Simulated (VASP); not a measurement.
# How a change of volume changes CaF2 (Fm-3m)

Strain engineering needs slopes: what does a change of volume do to the lattice and the band edges of CaF2?

Program: VASP 6.6.1. Level of theory: LDA; plane waves and PAW (Ca_sv, F), in the first sound run; inputs show where later runs differ. Results are calculated unless marked as measured.

**1. Starting point**

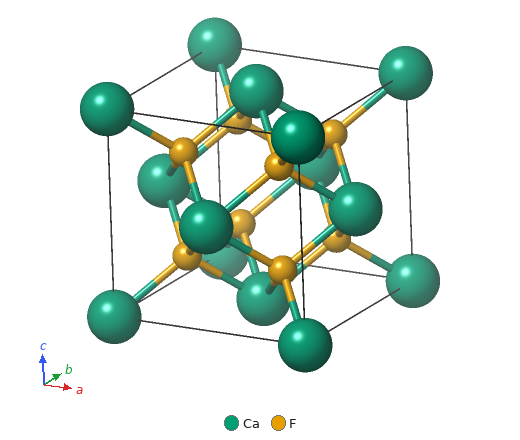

Start, viewed slightly off an axis; calcium teal, fluorine orange. This picture shows the conventional cell, with its axes. Some periodic images of atoms are drawn too.

Coordinates:

```xyz
3
Lattice="0.0000 2.7313 2.7313 2.7313 0.0000 2.7313 2.7313 2.7313 0.0000" Properties=species:S:1:pos:R:3 pbc="T T T"
Ca    0.0000    0.0000    0.0000
F     1.3656    1.3656    1.3656
F     4.0969    4.0969    4.0969
```

**2. Relax the crystal, LDA**

The series starts from the cell that this level prefers, so that zero strain is near zero stress.

This step took 2 runs in a row; the last is shown.

Level: LDA; plane waves and PAW (Ca_sv, F).

Contents of INCAR:

```
SYSTEM = CaF2
PREC = Accurate
ENCUT = 600
EDIFF = 1E-07
NELM = 120
ISMEAR = 0
SIGMA = 0.02
LREAL = .FALSE.
ALGO = Normal
GGA = CA
NBANDS = 18
LASPH = .TRUE.
LORBIT = 11
LWAVE = .FALSE.
LCHARG = .FALSE.
KPAR = 16
IBRION = 2
NSW = 40
ISIF = 3
EDIFFG = -0.005
POTIM = 0.4
```

Contents of POSCAR:

```
CaF2
1.0
    0.0000000000      2.6664375627      2.6664375627
    2.6664375627      0.0000000000      2.6664375627
    2.6664375627      2.6664375627      0.0000000000
Ca F
1 2
Direct
    0.0000000000      0.0000000000      0.0000000000
    0.2500000000      0.2500000000      0.2500000000
    0.7500000000      0.7500000000      0.7500000000
```

Contents of KPOINTS:

```
Automatic mesh
0
Gamma
10 10 10
0 0 0
```

PAW data sets: Ca_sv and F (LDA family, release 64).

The run is started by

```sh
mpirun -np 16 vasp_std
```

The log of the run:

```text
[banner, memory and clock lines left out]
running   16 mpi-ranks, on    1 nodes
[...]
|                                                                             |
|           W    W    AA    RRRRR   N    N  II  N    N   GGGG   !!!           |
|           W    W   A  A   R    R  NN   N  II  NN   N  G    G  !!!           |
|           W    W  A    A  R    R  N N  N  II  N N  N  G       !!!           |
|           W WW W  AAAAAA  RRRRR   N  N N  II  N  N N  G  GGG   !            |
|           WW  WW  A    A  R   R   N   NN  II  N   NN  G    G                |
|           W    W  A    A  R    R  N    N  II  N    N   GGGG   !!!           |
|                                                                             |
|     For optimal performance we recommend to set                             |
|       NCORE = 2 up to number-of-cores-per-socket                            |
|     NCORE specifies how many cores store one orbital (NPAR=cpu/NCORE).      |
|     This setting can greatly improve the performance of VASP for DFT.       |
[...]
DAV:   4    -0.202863512682E+02   -0.40355E+00   -0.40312E+00  2802   0.130E+01
[...]
DAV:  12    -0.190117626266E+02    0.67946E-06   -0.79844E-06  2700   0.267E-02    0.326E-03
DAV:  13    -0.190117627428E+02   -0.11626E-06   -0.13429E-06  1878   0.111E-02    0.235E-03
DAV:  14    -0.190117626547E+02    0.88109E-07   -0.48218E-07  1746   0.507E-03
   1 F= -.19011763E+02 E0= -.19011763E+02  d E =-.190118E+02
[...]
N       E                     dE             d eps       ncg     rms          rms(c)
DAV:   1    -0.190118478154E+02   -0.85073E-04   -0.17725E-03  1948   0.402E-01    0.684E-02
DAV:   2    -0.190117758331E+02    0.71982E-04   -0.32348E-04  1838   0.140E-01    0.176E-02
DAV:   3    -0.190117685986E+02    0.72345E-05   -0.14495E-05  2366   0.453E-02    0.731E-03
DAV:   4    -0.190117676194E+02    0.97924E-06   -0.75823E-06  2626   0.203E-02    0.263E-03
DAV:   5    -0.190117676395E+02   -0.20136E-07   -0.10515E-07  1516   0.315E-03
   2 F= -.19011768E+02 E0= -.19011768E+02  d E =-.498479E-05
 trial-energy change:   -0.000005  1 .order   -0.000006   -0.000009   -0.000002
 step:   1.3127(harm=  1.3127)  dis= 0.00000  next Energy=   -19.011769 (dE=-0.606E-05)
 reached required accuracy - stopping structural energy minimisation
```

Wall time 7 s (16 MPI ranks of Intel Xeon 6975P-C (Granite Rapids), shared host); peak memory 3.1 GiB.

Lines that name or quote the potential files are left out of all logs, and their timing lines are given in words.

From OUTCAR (step 2):

```text
  Total        0.0036837      0.0036837      0.0036837     -0.0000000     -0.0000000      0.0000000
  in kB        0.1555651      0.1555651      0.1555651     -0.0000000     -0.0000000      0.0000000
  external PRESSURE =       0.1555651 kB  Pullay stress =       0.0000000 kB

 POSITION                                       TOTAL-FORCE (eV/Angst)
 -----------------------------------------------------------------------------------
      5.33394      2.66697      2.66697        -0.000000      0.000000     -0.000000
      1.33348      1.33348      1.33348        -0.000000     -0.000000     -0.000000
      4.00045      4.00045      4.00045         0.000000      0.000000      0.000000
 -----------------------------------------------------------------------------------
    total drift:                                0.000000     -0.000000      0.000000

  FREE ENERGIE OF THE ION-ELECTRON SYSTEM (eV)
  ---------------------------------------------------
  free  energy   TOTEN  =       -19.0117676395 eV

  energy  without entropy=      -19.0117676395  energy(sigma->0) =      -19.01176764

 reached required accuracy - stopping structural energy minimisation

[... 3 further parts left out ...]
[key lines of the parts left out:]
E-fermi :  -0.8345
```

Read from the output:

* energy(sigma→0) of the program: -19.0118 eV
* stress, compression positive: xx, yy, zz 0.02, 0.02, 0.02 GPa
* volume: 37.939 Å³
* ionic steps: 2

**3. Relax at fixed volume, LDA**

One member in full: the volume is scaled by 0.98, and shape and atoms relax at that volume.

Level: LDA; plane waves and PAW (Ca_sv, F).

Changes to INCAR since step 2:

```diff
@@ -15,7 +15,7 @@
 LCHARG = .FALSE.
-KPAR = 16
+KPAR = 4
 IBRION = 2
 NSW = 40
-ISIF = 3
-EDIFFG = -0.005
+ISIF = 4
+EDIFFG = -0.004
 POTIM = 0.4
```

Contents of POSCAR:

```
CaF2
1.0
    0.0000000000      2.6490684234      2.6490684234
    2.6490684234      0.0000000000      2.6490684234
    2.6490684234      2.6490684234      0.0000000000
Ca F
1 2
Direct
    0.0000000000      0.0000000000      0.0000000000
    0.2500000000      0.2500000000      0.2500000000
    0.7500000000      0.7500000000      0.7500000000
```

KPOINTS is that of step 2.

The run is started by

```sh
mpirun -np 4 vasp_std
```

The log of the run:

```text
[banner, memory and clock lines left out]
running    4 mpi-ranks, on    1 nodes
[...]
LDA part: xc-table for (Slater(with rela. corr.)+CA(PZ))
 , standard interpolation
 POSCAR, INCAR and KPOINTS ok, starting setup
[...]
entering main loop
       N       E                     dE             d eps       ncg     rms          rms(c)
DAV:   1     0.238269365443E+03    0.23827E+03   -0.14974E+04  1692   0.153E+03
DAV:   2    -0.720710702715E+01   -0.24548E+03   -0.23899E+03  2008   0.388E+02
DAV:   3    -0.198907174070E+02   -0.12684E+02   -0.12622E+02  1838   0.948E+01
DAV:   4    -0.202819029562E+02   -0.39119E+00   -0.39075E+00  2732   0.135E+01
[...]
DAV:  11    -0.190043640306E+02   -0.71563E-05   -0.27043E-05  1932   0.573E-02    0.101E-02
DAV:  12    -0.190043633116E+02    0.71904E-06   -0.86819E-06  2698   0.275E-02    0.301E-03
DAV:  13    -0.190043634006E+02   -0.89047E-07   -0.91446E-07  1890   0.973E-03
   1 F= -.19004363E+02 E0= -.19004363E+02  d E =-.190044E+02
[...]
reached required accuracy - stopping structural energy minimisation
```

The job ended after 7.4 s (4 MPI ranks; peak memory 0.64 GiB).

Parts of OUTCAR (step 3):

```text
  Total        0.5135246      0.5135246      0.5135246     -0.0000000     -0.0000000      0.0000000
  in kB       22.1290278     22.1290278     22.1290278     -0.0000000     -0.0000000      0.0000000
  external PRESSURE =      22.1290278 kB  Pullay stress =       0.0000000 kB

 POSITION                                       TOTAL-FORCE (eV/Angst)
 -----------------------------------------------------------------------------------
      0.00000      0.00000      0.00000        -0.000000      0.000000      0.000000
      1.32453      1.32453      1.32453         0.000000     -0.000000     -0.000000
      3.97360      3.97360      3.97360         0.000000      0.000000      0.000000
 -----------------------------------------------------------------------------------
    total drift:                                0.000000     -0.000000      0.000000

  FREE ENERGIE OF THE ION-ELECTRON SYSTEM (eV)
  ---------------------------------------------------
  free  energy   TOTEN  =       -19.0043634006 eV

  energy  without entropy=      -19.0043634006  energy(sigma->0) =      -19.00436340

[... 2 parts as in an earlier step ...]

[... 2 further parts left out ...]
[key lines of the parts left out:]
E-fermi :  -0.7568
```

Read from the output:

| Quantity | Value |
| --- | --- |
| energy(sigma→0) of the program | -19.0044 eV |
| stress, compression positive | xx, yy, zz 2.21, 2.21, 2.21 GPa |
| ionic steps | 1 |

[end of part 1 of 3]

[Lines on the potential files, build, host, timing and source positions are cut from VASP's logs without a mark.]

[Logs are printed without paths, hosts, clocks, repeated set-up lines and the standing remarks that a program may print on its own settings, such as how far it seeks lower states.]

[Hosts, paths, dates, database ids (printed as entryN), source tags and the programs' standing remarks are cut or masked in the printed files.]

[In band tables of VASP the shares of atoms and orbitals are scaled to a sum of 1 inside the atoms' spheres.]
